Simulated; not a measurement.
# How phonons limit the conductivity of LaPtGe

LaPtGe in the tetragonal space group I4₁md; a = 4.243 Å and c = 14.948 Å. Computed with PBEsol: phonons by linear response on 3 × 3 × 3 wavevectors and couplings interpolated to a 16 × 16 × 16 mesh, at the computed lattice constants.

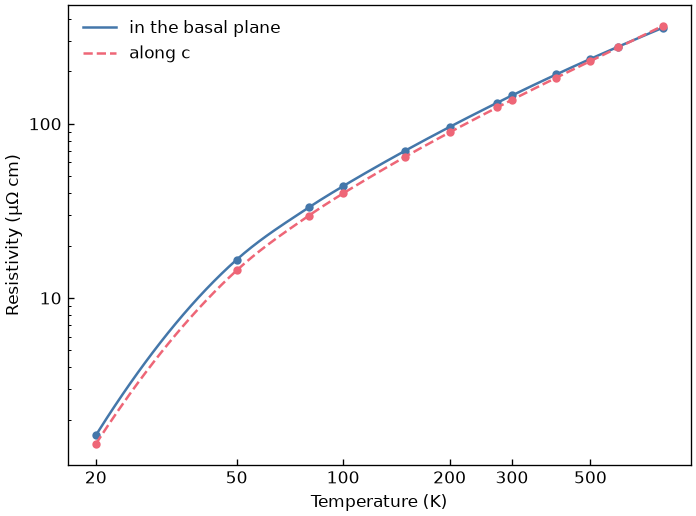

At 300 K scattering by phonons gives 145 μΩ cm in the basal plane and 137 μΩ cm along c. Above room temperature the resistivity in the basal plane rises as T to the power 0.91, almost in proportion to T. Between the two finest meshes of electron states the mean over directions at 300 K still changes by 2 %. Impurities, defects and surfaces, which add to the resistivity of a real sample, are left out.

Spin–orbit coupling is left out; with Pt in the crystal it can change these values noticeably.

Run time: 3.3 min on 1 × NVIDIA GB200 with 16 threads of Arm Neoverse V2, shared host (DFPT phonons and electron-phonon coupling, PBEsol, LaGePt, 6 atoms, k-mesh 9×9×9, cutoff 420 eV, q-mesh 3×3×3, dense mesh 16×16×16).
